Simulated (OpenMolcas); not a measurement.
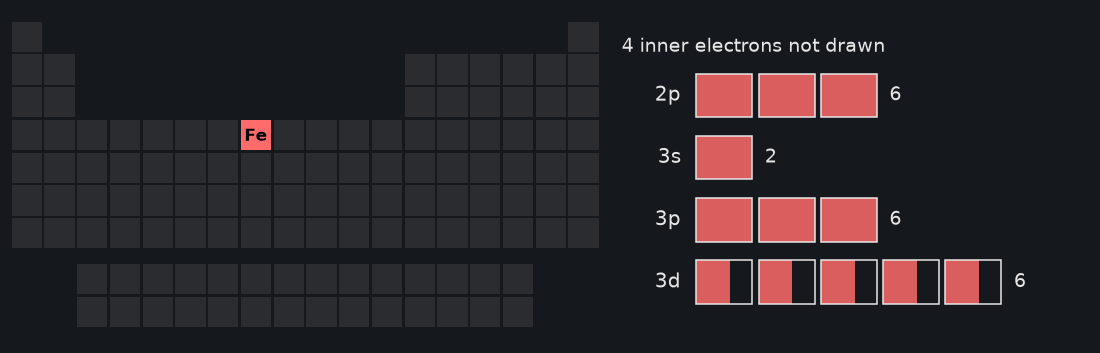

Left, the place of iron in the periodic table; right, the outer shells of the leading configuration of the lowest level: a box for each of the 2l + 1 orbitals, shaded by the share of the shell that is filled, with the electron count at the right.

## Fe²⁺: multiconfigurational calculation (part 1 of 2)

Fe²⁺, among 6 point charges of −2 e at 2.14 Å, trigonal antiprism (D3d), axial distortion 1.1, whose field is part of the energies. Computed at this level: state-averaged CASSCF, active space 6 electrons in the shell 3d, basis ANO-RCC-VDZP, DKH2 scalar Hamiltonian, spin-orbit coupling by RASSI with atomic mean-field integrals (OpenMolcas).

The input:
```
&GATEWAY
Coord
1

Fe 0.0 0.0 0.0
Basis=ANO-RCC-VDZP
Group=XYZ
NoMove
AngMom=0.0 0.0 0.0
AMFI
XField
3 Angstrom 0
0.000000 1.857188 1.063227 -2.000000
1.608372 -0.928594 1.063227 -2.000000
1.608372 0.928594 -1.063227 -2.000000
&SEWARD
&RASSCF
FileOrb=start.orb
Symmetry=1
Spin=5
nActEl=6 0 0
Inactive=3 6
Ras2=5 0
CIRoot=5 5 1
SDav=5
CIMx=300
Iter=120 100
PrWF=0.3
OrbListing=Nothing
MaxOrb=0
>>> COPY $Project.JobIph JOB001
&RASSCF
FileOrb=start.orb
Symmetry=1
Spin=3
nActEl=6 0 0
Inactive=3 6
Ras2=5 0
CIRoot=45 45 1
SDav=45
CIMx=300
Iter=120 100
PrWF=0.3
OrbListing=Nothing
MaxOrb=0
>>> COPY $Project.JobIph JOB002
&RASSCF
FileOrb=start.orb
Symmetry=1
Spin=1
nActEl=6 0 0
Inactive=3 6
Ras2=5 0
CIRoot=50 50 1
SDav=50
CIMx=300
Iter=120 100
PrWF=0.3
OrbListing=Nothing
MaxOrb=0
>>> COPY $Project.JobIph JOB003
&RASSI
NrOfJobIphs=3 5 45 50
1 2 3 4 5
1 2 3 4 5 6 7 8 9 10 11 12 13 14 15 16 17 18 19 20 21 22 23 24 25 26 27
28 29 30 31 32 33 34 35 36 37 38 39 40 41 42 43 44 45
1 2 3 4 5 6 7 8 9 10 11 12 13 14 15 16 17 18 19 20 21 22 23 24 25 26 27
28 29 30 31 32 33 34 35 36 37 38 39 40 41 42 43 44 45 46 47 48 49 50
IphNames
JOB001
JOB002
JOB003
EJob
SpinOrbit
DIPRint=1.0
SOCoupling=1000.0
Subsets=2
Property=9
'ANGMOM' 1 'ANGMOM' 2 'ANGMOM' 3 'MLTPL  1' 1 'MLTPL  1' 2 'MLTPL  1' 3
'AMFI' 1 'AMFI' 2 'AMFI' 3
SOProperty=3
'ANGMOM' 1 'ANGMOM' 2 'ANGMOM' 3
```

The file start.orb holds starting orbitals from an earlier step. A driver script formed the levels outside the program, from RASSI's spin-orbit matrix and the active-space energies, averaged over the components of each term or state.

Hardware: 1 thread of Arm Neoverse V1, 112 GiB of memory available, shared host.

Run as:
```bash
OMP_NUM_THREADS=1 MOLCAS_MEM=1689 MOLCAS_PROJECT=a pymolcas a.inp > a.log  # once for each step of the input, in one work folder
```

Output (extracts):
```
--- SEWARD ---
Basis set label: FE.ANO-RCC...5S4P2D1F.

      Electronic valence basis set:
      ------------------
      Associated Effective Charge  26.000000 au
      Associated Actual Charge     26.000000 au
      Nuclear Model: Point charge

      Shell  nPrim  nBasis  Cartesian Spherical Contaminant
         s      21       5        X
         p      15       4        X
         d      10       2                 X
         f       6       1                 X
                  Relativistic Douglas-Kroll-Hess integrals:
                    - DKH order of Hamiltonian: 2
                    - DKH order of Properties : 0
                  Atomic mean-field integrals
--- RASSCF ---
Wave function specifications:
      -----------------------------

      Number of closed shell electrons          18
      Number of electrons in active shells       6
      Max number of holes in RAS1 space          0
      Max nr of electrons in RAS3 space          0
      Number of inactive orbitals                9
      Number of active orbitals                  5
      Number of secondary orbitals              20
      Spin quantum number                      2.0
      State symmetry                             1
Orbital specifications:
      -----------------------

      Symmetry species                           1   2
                                                ag  au
      Frozen orbitals                            0   0
      Inactive orbitals                          3   6
      Active orbitals                            5   0
      RAS1 orbitals                              0   0
      RAS2 orbitals                              5   0
      RAS3 orbitals                              0   0
      Secondary orbitals                         7  13
      Deleted orbitals                           0   0
      Number of basis functions                 15  19
      Number of CSFs                             5
      Number of root(s) required                 5
      Iter CI   SX   CI       RASSCF       Energy    max ROT     max BLB   max BLB  Level Ln srch  Step   QN
          iter iter root      energy       change     param      element    value   shift minimum  type update
 Nr of preliminary CI iterations:   1
      Total energies have been shifted. Add                -1000.00 au
        1   1    7    0  -276.41426766    0.00E+00  -7.06E-02    8  15 1  1.58E-01*  0.45   0.00    SX    NO
        2   1    8    0  -276.45020594   -3.59E-02* -2.91E-02    6  12 2  1.32E-01*  0.62   0.00    SX    NO
        3   1    7    0  -276.45777535   -7.57E-03* -1.24E-02    5  11 2 -3.76E-02*  0.54   0.00    SX    NO
        4   1    7    0  -276.45919699   -1.42E-03* -9.95E-03    6  12 2  2.13E-02*  0.57   0.00    SX    NO
        5   1    7    0  -276.45955938   -3.62E-04*  6.00E-03    5  11 2 -8.69E-03*  0.56   0.81    QN   YES
        6   1    6    0  -276.45967477   -1.15E-04*  5.49E-03    6   9 1 -3.68E-03*  0.56   1.93    LS   YES
        7   1    6    0  -276.45970934   -3.46E-05* -6.96E-03    4  10 2  3.30E-03*  0.56   1.01    QN   YES
        8   1    6    0  -276.45975150   -4.22E-05* -7.97E-03    6  10 1 -1.82E-03*  0.56   2.17    LS   YES
        9   1    6    0  -276.45976887   -1.74E-05*  6.04E-03    6  10 1 -2.48E-03*  0.56   1.02    QN   YES
       10   1    6    0  -276.45979299   -2.41E-05*  5.26E-02    6  10 1 -2.36E-03*  0.56   2.50    QN   YES
       11   1    6    0  -276.45991409   -1.21E-04* -1.78E-02    8  15 1  1.62E-03*  0.55   1.24    QN   YES
       12   1    6    0  -276.45993540   -2.13E-05* -1.34E-02    5  15 1 -1.13E-03*  0.55   1.77    LS   YES
       13   1    6    0  -276.45994023   -4.83E-06*  2.05E-03    8  12 1 -9.29E-04*  0.55   1.02    QN   YES
       14   1    6    0  -276.45994406   -3.83E-06*  3.88E-04    6  13 1 -4.92E-04*  0.55   1.35    QN   YES
       15   1    5    0  -276.45994463   -5.68E-07*  2.66E-04    6   9 1  5.11E-05   0.55   1.03    QN   YES
       16   1    4    0  -276.45994464   -1.39E-08*  2.36E-05    8  15 1 -1.81E-05   0.55   1.16    QN   YES
       17   1    4    0  -276.45994464   -8.84E-10   3.45E-06    6  13 1  6.31E-06   0.55   1.15    QN   YES
      Convergence after 17 iterations
       18   1    4    0  -276.45994464   -6.23E-11   3.45E-06    6  13 1  2.24E-06   0.55   1.15    QN   YES
      Natural orbitals and occupation numbers for root  1
      sym 1:   1.000000   1.000000   2.000000   1.000000   1.000000
      Natural orbitals and occupation numbers for root  2
      sym 1:   1.000000   2.000000   1.000000   1.000000   1.000000
      Natural orbitals and occupation numbers for root  3
      sym 1:   1.000000   1.000000   1.000000   2.000000   1.000000
::    RASSCF root number  1 Total energy:  -1276.48492651
::    RASSCF root number  2 Total energy:  -1276.46612585
::    RASSCF root number  3 Total energy:  -1276.46612585
::    RASSCF root number  4 Total energy:  -1276.44127250
::    RASSCF root number  5 Total energy:  -1276.44127250
--- RASSCF ---
Wave function specifications:
      -----------------------------

      Number of closed shell electrons          18
      Number of electrons in active shells       6
      Max number of holes in RAS1 space          0
      Max nr of electrons in RAS3 space          0
      Number of inactive orbitals                9
      Number of active orbitals                  5
      Number of secondary orbitals              20
      Spin quantum number                      1.0
      State symmetry                             1
Orbital specifications:
      -----------------------

      Symmetry species                           1   2
                                                ag  au
      Frozen orbitals                            0   0
      Inactive orbitals                          3   6
      Active orbitals                            5   0
      RAS1 orbitals                              0   0
      RAS2 orbitals                              5   0
      RAS3 orbitals                              0   0
      Secondary orbitals                         7  13
      Deleted orbitals                           0   0
      Number of basis functions                 15  19
      Number of CSFs                            45
      Number of root(s) required                45
      Iter CI   SX   CI       RASSCF       Energy    max ROT     max BLB   max BLB  Level Ln srch  Step   QN
          iter iter root      energy       change     param      element    value   shift minimum  type update
 Nr of preliminary CI iterations:   1
      Total energies have been shifted. Add                -1000.00 au
        1   1    7    0  -276.30629619    0.00E+00   1.32E-02    8  15 1 -1.98E-02*  0.55   0.00    SX    NO
        2   1    7    0  -276.30715100   -8.55E-04*  7.92E-03    4  12 2 -1.94E-02*  0.53   0.00    SX    NO
        3   1    7    0  -276.30737651   -2.26E-04*  1.05E-02    6  10 1 -4.93E-03*  0.53   0.00    SX    NO
        4   1    7    0  -276.30751085   -1.34E-04* -9.09E-03    6  10 1 -4.45E-03*  0.53   0.00    SX    NO
        5   1    7    0  -276.30762649   -1.16E-04* -8.27E-02    6  10 1 -4.76E-03*  0.53   2.50    QN   YES
        6   1    7    0  -276.30839859   -7.72E-04* -1.21E-01*   6  10 2  1.22E-02*  0.50   1.97    QN   YES
        7   1    6    0  -276.30865095   -2.52E-04* -4.62E-02    6  10 2  7.51E-03*  0.45   0.67    QN   YES
        8   1    6    0  -276.30881620   -1.65E-04*  5.43E-03    5  11 2  5.49E-03*  0.47   0.95    QN   YES
        9   1    6    0  -276.30883678   -2.06E-05*  4.46E-03    5  11 2  2.18E-03*  0.47   1.83    LS   YES
       10   1    6    0  -276.30884212   -5.34E-06*  9.41E-04    6   9 1  5.97E-04*  0.46   1.01    QN   YES
       11   1    6    0  -276.30884314   -1.02E-06*  8.78E-04    4  12 2 -3.37E-04*  0.46   1.93    LS   YES
       12   1    5    0  -276.30884345   -3.11E-07*  4.04E-04    1  12 2 -2.85E-04*  0.47   1.00    QN   YES
       13   1    5    0  -276.30884355   -9.54E-08*  2.18E-04    6  13 1  1.02E-04*  0.47   1.54    LS   YES
       14   1    5    0  -276.30884356   -1.34E-08*  1.76E-05    1  12 2  1.26E-04*  0.46   1.00    QN   YES
       15   1    4    0  -276.30884357   -2.34E-09   5.23E-06    1  12 2  1.37E-05   0.46   1.21    QN   YES
      Convergence after 15 iterations
       16   1    4    0  -276.30884357   -9.44E-11   5.23E-06    1  12 2 -1.28E-06   0.46   1.21    QN   YES
      Natural orbitals and occupation numbers for root  1
      sym 1:   0.609344   1.438511   1.904291   1.438515   0.609340
      Natural orbitals and occupation numbers for root  2
      sym 1:   0.797593   1.226751   1.214236   1.908258   0.853162
      Natural orbitals and occupation numbers for root  3
      sym 1:   0.853379   1.228759   1.908257   1.212131   0.797474
::    RASSCF root number  1 Total energy:  -1276.38421660
::    RASSCF root number  2 Total energy:  -1276.38340541
::    RASSCF root number  3 Total energy:  -1276.38340541
::    RASSCF root number  4 Total energy:  -1276.37702358
::    RASSCF root number  5 Total energy:  -1276.37466437
::    RASSCF root number  6 Total energy:  -1276.37466437
::    RASSCF root number  7 Total energy:  -1276.37096782
::    RASSCF root number  8 Total energy:  -1276.37096781
::    RASSCF root number  9 Total energy:  -1276.36203740
::    RASSCF root number 10 Total energy:  -1276.36203740
::    RASSCF root number 11 Total energy:  -1276.35832347
::    RASSCF root number 12 Total energy:  -1276.35599767
::    RASSCF root number 13 Total energy:  -1276.35599767
::    RASSCF root number 14 Total energy:  -1276.35579900
::    RASSCF root number 15 Total energy:  -1276.35213341
::    RASSCF root number 16 Total energy:  -1276.35213341
::    RASSCF root number 17 Total energy:  -1276.35200917
::    RASSCF root number 18 Total energy:  -1276.34243487
::    RASSCF root number 19 Total energy:  -1276.34243484
::    RASSCF root number 20 Total energy:  -1276.34159812
::    RASSCF root number 21 Total energy:  -1276.34098995
::    RASSCF root number 22 Total energy:  -1276.33818787
::    RASSCF root number 23 Total energy:  -1276.33818787
::    RASSCF root number 24 Total energy:  -1276.33414621
::    RASSCF root number 25 Total energy:  -1276.33259787
::    RASSCF root number 26 Total energy:  -1276.33259786
::    RASSCF root number 27 Total energy:  -1276.31989576
::    RASSCF root number 28 Total energy:  -1276.31989575
::    RASSCF root number 29 Total energy:  -1276.31674257
::    RASSCF root number 30 Total energy:  -1276.30974526
--- RASSCF ---
Wave function specifications:
      -----------------------------

      Number of closed shell electrons          18
      Number of electrons in active shells       6
      Max number of holes in RAS1 space          0
      Max nr of electrons in RAS3 space          0
      Number of inactive orbitals                9
      Number of active orbitals                  5
      Number of secondary orbitals              20
      Spin quantum number                      0.0
      State symmetry                             1
Orbital specifications:
      -----------------------

      Symmetry species                           1   2
                                                ag  au
      Frozen orbitals                            0   0
      Inactive orbitals                          3   6
      Active orbitals                            5   0
      RAS1 orbitals                              0   0
      RAS2 orbitals                              5   0
      RAS3 orbitals                              0   0
      Secondary orbitals                         7  13
      Deleted orbitals                           0   0
      Number of basis functions                 15  19
      Number of CSFs                            50
      Number of root(s) required                50
      Iter CI   SX   CI       RASSCF       Energy    max ROT     max BLB   max BLB  Level Ln srch  Step   QN
          iter iter root      energy       change     param      element    value   shift minimum  type update
 Nr of preliminary CI iterations:   1
      Total energies have been shifted. Add                -1000.00 au
        1   1    6    0  -276.23415821    0.00E+00  -6.33E-03    5  12 1 -9.62E-03*  0.48   0.00    SX    NO
        2   1    6    0  -276.23434931   -1.91E-04*  1.71E-03    4  12 2 -1.07E-02*  0.46   0.00    SX    NO
        3   1    6    0  -276.23438989   -4.06E-05* -2.89E-03    4  12 2  3.14E-03*  0.47   0.00    SX    NO
        4   1    6    0  -276.23440446   -1.46E-05* -7.07E-04    4  12 2 -3.11E-03*  0.46   0.00    SX    NO
        5   1    6    0  -276.23441131   -6.85E-06*  1.37E-03    4  12 2  1.24E-03*  0.46   0.77    QN   YES
        6   1    5    0  -276.23441561   -4.30E-06*  2.04E-03    6  10 1 -6.02E-04*  0.46   2.50    LS   YES
        7   1    6    0  -276.23441808   -2.47E-06* -2.25E-03    4  12 2 -1.18E-03*  0.46   1.02    QN   YES
        8   1    6    0  -276.23442165   -3.57E-06* -2.93E-03    4  12 2 -6.32E-04*  0.46   2.31    LS   YES
        9   1    5    0  -276.23442335   -1.70E-06* -7.22E-05    5  12 1  1.26E-04*  0.46   1.01    QN   YES
       10   1    5    0  -276.23442341   -6.35E-08* -3.89E-05    6  13 1 -5.44E-05   0.46   1.45    QN   YES
       11   1    4    0  -276.23442342   -9.22E-09  -8.58E-06    6   9 1  7.85E-06   0.46   1.05    QN   YES
      Convergence after 11 iterations
       12   1    4    0  -276.23442342   -2.67E-10  -8.58E-06    6   9 1  4.28E-06   0.46   1.05    QN   YES
      Natural orbitals and occupation numbers for root  1
      sym 1:   0.422999   1.590562   1.590562   1.972878   0.422999
      Natural orbitals and occupation numbers for root  2
      sym 1:   0.708542   1.296347   1.296348   1.990222   0.708542
      Natural orbitals and occupation numbers for root  3
      sym 1:   0.901612   1.860852   1.164655   1.747752   0.325129
::    RASSCF root number  1 Total energy:  -1276.34270880
::    RASSCF root number  2 Total energy:  -1276.34060429
::    RASSCF root number  3 Total energy:  -1276.33221181
::    RASSCF root number  4 Total energy:  -1276.33221177
::    RASSCF root number  5 Total energy:  -1276.32854808
::    RASSCF root number  6 Total energy:  -1276.32531573
::    RASSCF root number  7 Total energy:  -1276.32531569
::    RASSCF root number  8 Total energy:  -1276.31683181
::    RASSCF root number  9 Total energy:  -1276.31683179
::    RASSCF root number 10 Total energy:  -1276.31196311
::    RASSCF root number 11 Total energy:  -1276.30953053
::    RASSCF root number 12 Total energy:  -1276.30606683
::    RASSCF root number 13 Total energy:  -1276.30606680
::    RASSCF root number 14 Total energy:  -1276.30049794
::    RASSCF root number 15 Total energy:  -1276.30049794
::    RASSCF root number 16 Total energy:  -1276.30048567
::    RASSCF root number 17 Total energy:  -1276.30022695
::    RASSCF root number 18 Total energy:  -1276.29525399
::    RASSCF root number 19 Total energy:  -1276.29525398
::    RASSCF root number 20 Total energy:  -1276.28758755
::    RASSCF root number 21 Total energy:  -1276.28660788
::    RASSCF root number 22 Total energy:  -1276.28660787
::    RASSCF root number 23 Total energy:  -1276.28237733
::    RASSCF root number 24 Total energy:  -1276.28237730
::    RASSCF root number 25 Total energy:  -1276.27485612
::    RASSCF root number 26 Total energy:  -1276.26161005
::    RASSCF root number 27 Total energy:  -1276.26149470
::    RASSCF root number 28 Total energy:  -1276.26149468
::    RASSCF root number 29 Total energy:  -1276.26121204
::    RASSCF root number 30 Total energy:  -1276.24917264
```

(Continued in part 2.) Outcome of the run: converged.

Run time: the OpenMolcas run behind this needed 27 s (wall time) on one thread of Arm Neoverse V1. The machine was shared with other jobs.
